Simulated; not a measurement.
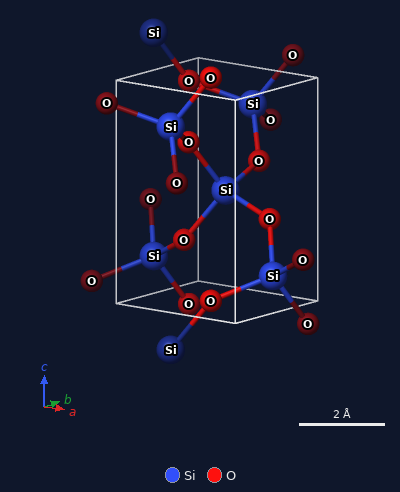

The input geometry (ball-and-stick view of the cell of the calculation, seen slightly off an axis; neighbours outside the cell are drawn fainter).

Run report: SiO2, field-gradient calculation

SiO2 (9 atoms in the cell), computed with DFT, r2SCAN, plane-wave PAW, default files, scalar-relativistic, no spin polarisation.

The structure derives from an entry of the Crystallography Open Database. It belongs to a series of runs on one base structure; here: functional r2SCAN. Figures and captions count atoms from 1; the log counts them from 0 in places.

### Input file
```yaml
crystal:
  lattice:
    - [4.775, 0.0, 0.0]
    - [-2.3875, 4.1352713031, 0.0]
    - [0.0, 0.0, 5.3046]
  atoms:
    - { symbol: Si, position: [0.457, 0.0, 0.8333333333] }
    - { symbol: Si, position: [0.0, 0.457, 0.1666666667] }
    - { symbol: Si, position: [0.543, 0.543, 0.5] }
    - { symbol: O, position: [0.408, 0.2881, 0.7300335] }
    - { symbol: O, position: [0.2881, 0.408, 0.2699665] }
    - { symbol: O, position: [0.7119, 0.1199, 0.0633668333] }
    - { symbol: O, position: [0.592, 0.8801, 0.6032998333] }
    - { symbol: O, position: [0.8801, 0.592, 0.3967001667] }
    - { symbol: O, position: [0.1199, 0.7119, 0.9366331667] }
kpoints:
  mp_grid: { grid: [7, 7, 5] }
scf:
  occupations: { method: fermi_dirac, width: 0.01 }
hamiltonian:
  xc: r2scan
  pseudopotentials: { kind: paw }
output:
  forces: true
  stress: true
  populations: true
  efg: { quadrupole_moments_barn: { O: -0.02558 }, contact_densities: true }
  write_density: true
  write_potential: true
  elf: true
  volumetric_format: npy
```

Run as:
```bash
dft run input.yaml --threads 1 --pin off --max-ram 3072MiB --backend cpu --events-out ev --progress --plain --runs-dir out
```

### The program's output
```
Engine: dft, aarch64-unknown-linux-gnu
Pseudopotentials: kind: paw
Pseudopotential: Si, paw, valence charge 4, recommended cutoff 500 eV (meta_gga), Si.paw
Pseudopotential: O, paw, valence charge 6, recommended cutoff 500 eV (meta_gga), O.paw
Functional definition: r2SCAN
  parameter k0 = 0.174
  parameter k1 = 0.065
  parameter a1 = 4.9479
  exchange = r2scan_x(k0 = k0, k1 = k1, a1 = a1)
  correlation = r2scan_c
Crystal: 9 atoms, lattice volume = 104.744 Å³
Basis set: ecut = 500 eV, 2617 PW (Γ), exchange–correlation on 144×144×160 points (64 copies of the dense FFT grid, shifted against one another)
Bands: 33, of which v1, the nominal top of the filled ones, is band 24 counted from 1 (23 counted from 0)
Symmetry: 6 space group operations
Space group: P3121 (ITA 152), of the structure as read, at distance tolerance 4.7e-5 Å
k-points: 32 of 245 (time reversal used)
Non-local potential: Si, projectors of the file, l = 0: 2, l = 1: 2, l = 2: 2
Non-local potential: O, projectors of the file, l = 0: 2, l = 1: 2, l = 2: 1
PAW form: soft (Blöchl's): semilocal exchange-correlation on the pseudo side does not see the compensation charge
PAW frozen core: Si, regenerated for the run's functional (the file was generated under x = pbe(κ = 0.804, μ = 0.2195149727645171), c = pbe(β = 0.06672455060314922))
PAW frozen core: O, regenerated for the run's functional (the file was generated under x = pbe(κ = 0.804, μ = 0.2195149727645171), c = pbe(β = 0.06672455060314922))
PAW one-centre angular grid: Si, 302 points (default); XC on 160 Gauss nodes
PAW one-centre angular grid: O, 302 points (default); XC on 160 Gauss nodes
Initial density: superposition of atomic densities (neutral atoms: chi_scale 0, normalization atom), corrected by the library's trained network
Initial wavefunctions: pseudopotential atomic-orbital guess
Functional: x = r2scan, c = r2scan; τ floored in thin density (d = 2e-4 eV/Å³)
SCF iter   1: F=—  HF=-5339.931442 eV  |F-HF|=—  |Δ(HF+E_count)|=         —  Δρ=7.59e-3  dr2=6.13e-2  dr2_τ=8.33e-1  ethr=1.77e-3  ⟨swp⟩=7.0  Hψ=5546  notcnv=0
preconditioner: auto → Resta (q_TF=auto, 2.396 Å⁻¹)  ε∞=2.8  [insulator: Δε(μ)=6.955 eV  Ē_g=18.483 eV  σ=0.010 eV  W_gap=1.00  n_scr=22 (ndim 8)  ℏωp=25.1 eV  f_vac=0.072  D(μ)=0.00/eV (n_scr^D=0)  ε∞_Penn≈2.8]
SCF iter   2: F=—  HF=-5340.192050 eV  |F-HF|=—  |Δ(HF+E_count)|=   2.61e-1  Δρ=4.97e-3  dr2=1.82e-2  dr2_τ=1.35e-3  ethr=1.28e-4  ⟨swp⟩=3.0  Hψ=2466  notcnv=0  defer=95
SCF iter   3: F=—  HF=-5340.189220 eV  |F-HF|=—  |Δ(HF+E_count)|=   2.83e-3  Δρ=5.97e-4  dr2=3.22e-4  dr2_τ=1.45e-4  ethr=3.79e-5  ⟨swp⟩=2.0  Hψ=1730  notcnv=0  defer=95
SCF iter   4: F=—  HF=-5340.189244 eV  |F-HF|=—  |Δ(HF+E_count)|=   2.39e-5  Δρ=2.15e-4  dr2=2.19e-5  dr2_τ=2.31e-6  ethr=6.71e-7  ⟨swp⟩=2.2  Hψ=1908  notcnv=0  defer=95
SCF iter   5: F=—  HF=-5340.189251 eV  |F-HF|=—  |Δ(HF+E_count)|=   6.49e-6  Δρ=8.44e-5  dr2=6.94e-6  dr2_τ=3.26e-7  ethr=4.57e-8  ⟨swp⟩=2.0  Hψ=1710  notcnv=0  defer=95
SCF iter   6: F=—  HF=-5340.189251 eV  |F-HF|=—  |Δ(HF+E_count)|=   5.07e-8  Δρ=3.60e-5  dr2=1.28e-6  dr2_τ=2.21e-8  ethr=1.45e-8  ⟨swp⟩=2.1  Hψ=1728  notcnv=0  defer=95
SCF iter   7: F=-5340.189251 eV  HF=-5340.189251 eV  |F-HF|=9.55e-10  |Δ(HF+E_count)|=   2.81e-8  Δρ=3.63e-6  dr2=1.31e-8  dr2_τ=6.77e-10  ethr=2.08e-10  ⟨swp⟩=14.3  Hψ=8187  notcnv=0
SCF 1 converged in 7 iterations: F = -5340.189251 eV  dr2 = 1.31e-8
  greatest PAW one-centre occupation: 0.872 electrons in one spin orbital (limit 2), on the O atom at site 8 (counted from 0), in its partial waves of l = 0
SCF converged after 7 iterations
Free energy (F): -5340.189251 eV
Harris-Foulkes:  -5340.189251 eV  (|F-HF|=9.55e-10)
Internal energy: -5340.189251 eV  (E = F + TS)
E sigma→0 (E₀):  -5340.189251 eV
Fermi energy:    6.305254 eV
--- Per-component energies (eV) ---
  E_band       = -203.729089
  E_kinetic    = 1219.699706
  E_local      = -2770.999878  (includes V_loc(G=0)·N_el)
  E_nonlocal   = 355.189246
  E_hartree    = 989.154374
  E_xc         = -602.145959
  E_vxc        = -796.652277  (∫ρ·V_xc dr)
  E_paw        = -2525.971421  (= ΣΔE_a)
  E_vpaw       = -238.939026  (= ΣTr[D̂ρ^β])
  E_aug_tail   = 0.006476  (compensation charges beyond the density's cutoff)
  E_vtau       = 49.660139  (kinetic-family band-sum trace: ∫τ·v_τ [+ j·A + Jᵃ·Aᵃ] dr)
  E_ewald      = -2004.700850
  E_core_change = -0.420944  (= ΣΔE_core)
  E_smearing   = -0.000000  (= −TS)
  E_closure    = -0.000000  (closes the sum)
  Σ components = -5340.189251   (vs F -5340.189251, Δ=0.00e0)
--- Forces (eV/Å), atoms counted from 1 ---
  atom   1  Si     0.11470580     0.00000000     0.00000000
  atom   2  Si    -0.05735290     0.09933814     0.00000000
  atom   3  Si    -0.05735290    -0.09933814    -0.00000000
  atom   4  O     -0.13621218     0.04767131    -0.01665477
  atom   5  O      0.10939066    -0.09412755     0.01665477
  atom   6  O      0.02682152    -0.14179887    -0.01665477
  atom   7  O      0.02682152     0.14179887     0.01665477
  atom   8  O      0.10939066     0.09412755    -0.01665477
  atom   9  O     -0.13621218    -0.04767131     0.01665477
  max |Σ_I F_I| component: 5.55e-17 eV/Å
--- Stress (GPa, compression-positive) ---
        5.070050       0.000000      -0.000000
        0.000000       5.070050       0.000000
       -0.000000       0.000000       4.532496
  P = ⅓ Tr σ = 4.8909 GPa (48.909 kbar)
--- PAW observables at the nuclei: V_zz in 10²¹ V/m², potentials from the cell's mean, atoms counted from 1 ---
  atom   1  Si V_zz =    -0.767310   η = 0.7337   by run symmetry: allowed
            electrostatic potential = -1355.308498 V   contact ρ = 12780.124774 e/Å³
  atom   2  Si V_zz =    -0.767310   η = 0.7337   by run symmetry: allowed
            electrostatic potential = -1355.308498 V   contact ρ = 12780.124778 e/Å³
  atom   3  Si V_zz =    -0.767310   η = 0.7337   by run symmetry: allowed
            electrostatic potential = -1355.308498 V   contact ρ = 12780.124778 e/Å³
  atom   4  O  V_zz =    +8.452003   η = 0.2765   by run symmetry: allowed   C_q = -5.2277 MHz
            electrostatic potential = -620.266955 V   contact ρ = 2148.749687 e/Å³
  atom   5  O  V_zz =    +8.452003   η = 0.2765   by run symmetry: allowed   C_q = -5.2277 MHz
            electrostatic potential = -620.266955 V   contact ρ = 2148.749687 e/Å³
  atom   6  O  V_zz =    +8.452003   η = 0.2765   by run symmetry: allowed   C_q = -5.2277 MHz
            electrostatic potential = -620.266955 V   contact ρ = 2148.749687 e/Å³
  atom   7  O  V_zz =    +8.452003   η = 0.2765   by run symmetry: allowed   C_q = -5.2277 MHz
            electrostatic potential = -620.266955 V   contact ρ = 2148.749687 e/Å³
  atom   8  O  V_zz =    +8.452003   η = 0.2765   by run symmetry: allowed   C_q = -5.2277 MHz
            electrostatic potential = -620.266955 V   contact ρ = 2148.749687 e/Å³
  atom   9  O  V_zz =    +8.452003   η = 0.2765   by run symmetry: allowed   C_q = -5.2277 MHz
            electrostatic potential = -620.266955 V   contact ρ = 2148.749687 e/Å³
--- Band table (eV; the first three rows and the last of 32) ---
  k-point 0: bands = ["-17.6862", "-16.0738", "-16.0738", "-15.4008", "-15.4008", "-15.3534", "-5.2728", "-5.2728", "-2.7163", "-2.4991", "-2.3897", "-2.3897", "-0.2852", "-0.2852", "0.1629", "0.3581", "1.4184", "1.4184", "1.5676", "1.7528", "1.7528", "1.7595", "2.6060", "2.6060", "9.7636", "13.0990", "13.0990", "14.1183", "14.1183", "15.1695", "15.8981", "16.1541", "16.1541"]
  k-point 1: bands = ["-17.6001", "-16.5249", "-15.7069", "-15.4099", "-15.3795", "-15.3613", "-5.8934", "-4.4942", "-2.8549", "-2.5902", "-2.5318", "-2.1296", "-0.4028", "-0.0522", "0.1794", "0.5297", "1.2805", "1.3073", "1.4158", "1.5121", "1.7188", "1.8930", "2.6348", "2.7059", "10.1904", "12.9150", "13.1781", "13.5153", "14.4678", "14.8556", "15.6875", "15.8046", "16.2884"]
  k-point 2: bands = ["-17.3524", "-16.9758", "-15.5002", "-15.4011", "-15.3808", "-15.3621", "-6.2342", "-3.7333", "-3.1717", "-2.6985", "-2.6616", "-1.9068", "-0.1941", "0.0320", "0.1778", "0.7200", "0.9416", "1.0315", "1.2704", "1.4414", "1.5671", "2.2279", "2.5812", "2.7415", "11.2416", "12.4711", "12.9585", "13.2037", "13.9643", "14.8671", "15.5263", "15.7706", "16.0007"]
  k-point 31: bands = ["-17.0023", "-16.5488", "-16.2032", "-15.5426", "-15.4917", "-15.4486", "-5.0974", "-4.4293", "-3.6158", "-2.4033", "-2.1665", "-2.1062", "-0.5511", "-0.2019", "0.1028", "0.6742", "0.9363", "0.9873", "1.6708", "1.8113", "1.8568", "2.1237", "2.2801", "2.4521", "12.9964", "13.4857", "13.5468", "13.8506", "14.1014", "14.4176", "14.9411", "15.2759", "15.6107"]
--- Löwdin populations: 9 sites ---
  site symbol       q [e]
     0     Si      2.1407
     1     Si      2.1407
     2     Si      2.1407
     3      O      6.8209
     4      O      6.8209
     5      O      6.8209
     6      O      6.8209
     7      O      6.8209
     8      O      6.8209
  spilling = 0.013591 (of n_electrons = 48.000000)
```

### File populations.tsv
```
# site	symbol	l	j	q
# orbitals = lowdin
# n_electrons = 48.000000
# spilling = 0.013591
0	Si	0_3S	-	0.660307
0	Si	1_3P	-	1.480371
1	Si	0_3S	-	0.660307
1	Si	1_3P	-	1.480371
2	Si	0_3S	-	0.660307
2	Si	1_3P	-	1.480371
3	O	0_2S	-	1.607949
3	O	1_2P	-	5.212987
4	O	0_2S	-	1.607949
4	O	1_2P	-	5.212987
5	O	0_2S	-	1.607949
5	O	1_2P	-	5.212987
6	O	0_2S	-	1.607949
6	O	1_2P	-	5.212987
7	O	0_2S	-	1.607949
7	O	1_2P	-	5.212987
8	O	0_2S	-	1.607949
8	O	1_2P	-	5.212987
```

### File rho_z.tsv
```
# z_ang	rho[e/angstrom^3]
# format = dft-planar-average/11
# lattice	4.775000000	0.000000000	0.000000000
# lattice	-2.387500000	4.135271303	0.000000000
# lattice	0.000000000	0.000000000	5.304600000
# sites	9
# site	14	2.182175000	0.000000000	4.420500000
# site	14	-1.091087500	1.889818986	0.884100000
# site	14	1.296412500	2.245452318	2.652300000
# site	8	1.260361250	1.191371662	3.872535704
# site	8	0.401577500	1.687190692	1.432064296
# site	8	3.113061250	0.495819029	0.336135704
# site	8	0.725561250	3.639452274	3.200264296
# site	8	2.789077500	2.448080611	2.104335704
# site	8	-1.127138750	2.943899641	4.968464296
0.000000	5.468015e-1
0.132615	5.433788e-1
0.265230	5.303492e-1
0.397845	4.995838e-1
0.530460	4.458683e-1
0.663075	3.803523e-1
0.795690	3.294548e-1
0.928305	3.209541e-1
1.060920	3.602214e-1
1.193535	4.242573e-1
1.326150	4.840836e-1
1.458765	5.225373e-1
1.591380	5.404121e-1
1.723995	5.464417e-1
1.856610	5.453324e-1
1.989225	5.361798e-1
2.121840	5.123730e-1
2.254455	4.660352e-1
2.387070	4.020762e-1
2.519685	3.428719e-1
2.652300	3.180409e-1
2.784915	3.428719e-1
2.917530	4.020762e-1
3.050145	4.660352e-1
3.182760	5.123730e-1
3.315375	5.361798e-1
3.447990	5.453324e-1
3.580605	5.464417e-1
3.713220	5.404121e-1
3.845835	5.225373e-1
3.978450	4.840836e-1
4.111065	4.242573e-1
4.243680	3.602214e-1
4.376295	3.209541e-1
4.508910	3.294548e-1
4.641525	3.803523e-1
4.774140	4.458683e-1
4.906755	4.995838e-1
5.039370	5.303492e-1
5.171985	5.433788e-1
```

### File v_z.tsv
```
# z_ang	v_es[eV]	v_tot[eV]
# format = dft-planar-average/11
# xc	r2scan
# density_cutoff_ev	2000
# datasets	Si=:simpson_from_first_knot:soft:shift=0	O=:simpson_from_first_knot:soft:shift=0
# lattice	4.775000000	0.000000000	0.000000000
# lattice	-2.387500000	4.135271303	0.000000000
# lattice	0.000000000	0.000000000	5.304600000
# sites	9
# site	14	2.182175000	0.000000000	4.420500000
# site	14	-1.091087500	1.889818986	0.884100000
# site	14	1.296412500	2.245452318	2.652300000
# site	8	1.260361250	1.191371662	3.872535704
# site	8	0.401577500	1.687190692	1.432064296
# site	8	3.113061250	0.495819029	0.336135704
# site	8	0.725561250	3.639452274	3.200264296
# site	8	2.789077500	2.448080611	2.104335704
# site	8	-1.127138750	2.943899641	4.968464296
0.000000	2.873084e0	-7.657944e0
0.132615	2.765359e0	-7.620197e0
0.265230	2.514272e0	-7.581164e0
0.397845	2.083214e0	-7.858450e0
0.530460	1.592645e0	-8.366427e0
0.663075	1.416278e0	-8.565909e0
0.795690	1.349422e0	-8.599317e0
0.928305	1.324476e0	-8.613398e0
1.060920	1.399209e0	-8.575975e0
1.193535	1.496210e0	-8.476733e0
1.326150	1.903456e0	-8.032716e0
1.458765	2.395808e0	-7.623829e0
1.591380	2.694529e0	-7.595655e0
1.723995	2.859840e0	-7.653746e0
1.856610	2.822213e0	-7.640959e0
1.989225	2.611775e0	-7.577431e0
2.121840	2.251439e0	-7.716678e0
2.254455	1.732764e0	-8.211806e0
2.387070	1.442204e0	-8.539241e0
2.519685	1.377412e0	-8.585294e0
2.652300	1.314406e0	-8.619378e0
2.784915	1.377412e0	-8.585294e0
2.917530	1.442204e0	-8.539241e0
3.050145	1.732764e0	-8.211806e0
3.182760	2.251439e0	-7.716678e0
3.315375	2.611775e0	-7.577431e0
3.447990	2.822213e0	-7.640959e0
3.580605	2.859840e0	-7.653746e0
3.713220	2.694529e0	-7.595655e0
3.845835	2.395808e0	-7.623829e0
3.978450	1.903456e0	-8.032716e0
4.111065	1.496210e0	-8.476733e0
4.243680	1.399209e0	-8.575975e0
4.376295	1.324476e0	-8.613398e0
4.508910	1.349422e0	-8.599317e0
4.641525	1.416278e0	-8.565909e0
4.774140	1.592645e0	-8.366427e0
4.906755	2.083214e0	-7.858450e0
5.039370	2.514272e0	-7.581164e0
5.171985	2.765359e0	-7.620197e0
```

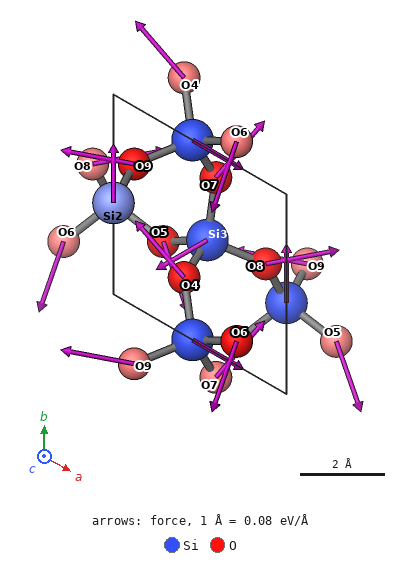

Forces on the atoms as pink arrows (ball-and-stick view of the cell of the calculation, along the c axis; neighbours outside the cell are drawn fainter; atoms are numbered from 1 in the order of the input). The largest act on all 6 O atoms (0.15 eV/Å); all 3 Si atoms (0.11 eV/Å). The geometry is not a stationary point of this energy.

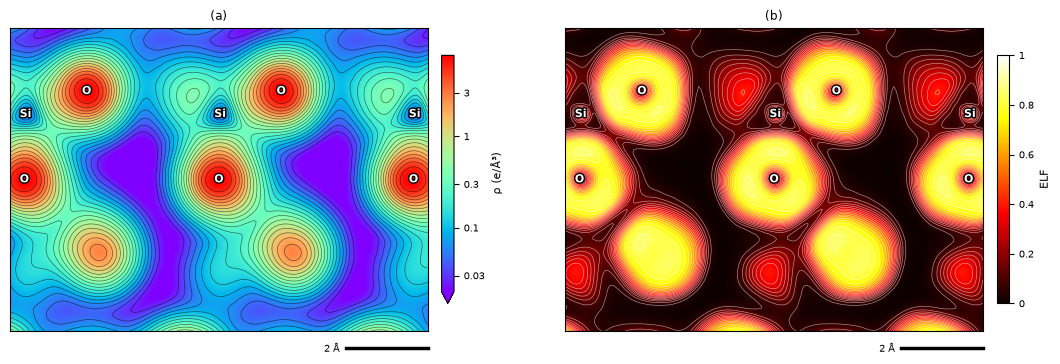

(a) valence electron density; (b) ELF on the (011) plane of the conventional cell. Si–O (1.61 Å): ρ is about 1.3 e/Å³ halfway; the ELF peaks at about 0.85 between the atoms, which marks a shared but strongly polarised pair. Away from the nuclei the density in this plane falls to 0.01 e/Å³ at its lowest. Core electrons are frozen (PAW), so the fields are smoothed inside the atomic spheres.

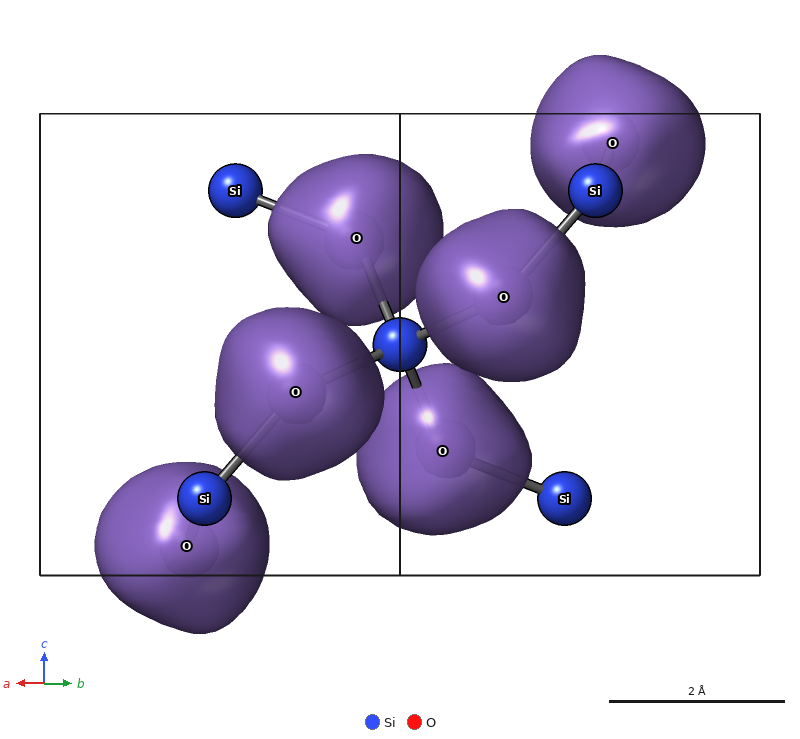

Isosurface of the ELF at 0.65 (purple), seen along [110]. Only the valence region is drawn (cores and ρ < 0.01 e/Å³ removed). Sticks mark near contacts. The outline is the cell set on symmetry axes. Values along the shortest contacts: Si–O (1.60 Å): the ELF peaks at about 0.85 between the atoms (a shared but strongly polarised pair).

### Results in brief

| quantity | value |
| --- | --- |
| outcome | converged |
| space group (tolerance 0.01 Å) | P3₁21 (152) |
| electrons treated | 48 |
| free energy | −5340.1893 eV |
| Fermi energy | 6.305 eV |
| gap on the k-point mesh | 6.94 eV |
| pressure | 4.89 GPa |
| field gradient V_zz (10²¹ V/m²) | Si −0.77, Si −0.77, Si −0.77, O 8.45, O 8.45, O 8.45, O 8.45, O 8.45 (the first 8 of 9 sites) |
| largest force (length of the vector) | 0.145 eV/Å |
| hardware | 1 thread of Arm Neoverse N1, 54 GiB of memory available, shared host |
| wall time | 68 s |
| peak memory | 0.54 GiB |
